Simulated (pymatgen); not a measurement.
# Which form of PbSeO₃?

PbSeO₃ is shown here in two structures: monoclinic P2₁/m with a = 4.552 Å, b = 5.525 Å, c = 6.633 Å and β = 106.4°, and monoclinic P2₁/c with a = 9.159 Å, b = 8.090 Å, c = 8.793 Å and β = 103.0°. Both are simulations from the crystal structure: Co Kα₁ radiation (1.7890 Å), from 2° to 35°, kinematic theory, B factors of 0.8 to 1.4 Å². Lines under 1 % of the strongest are left out.

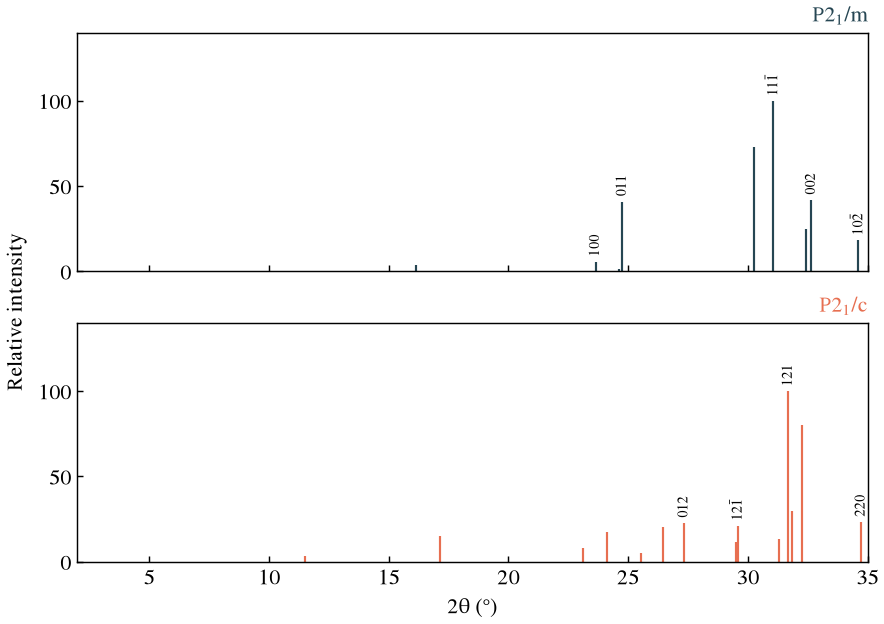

A line at 30.27° (73 %) points to P2₁/m: P2₁/c has none within 0.6° of it. A line at 31.69° (100 %) points to P2₁/c: P2₁/m has none within 0.6° of it. The P2₁/m form takes 16.0 Å³ an atom, the P2₁/c form 15.9 Å³. The simulation doesn't tell which of the two is stable.

What the underlying runs cost (pymatgen, X-ray powder pattern, PbSeO3): 2 runs, 1.3 s each, on 1 thread of Arm Neoverse V2, shared host.
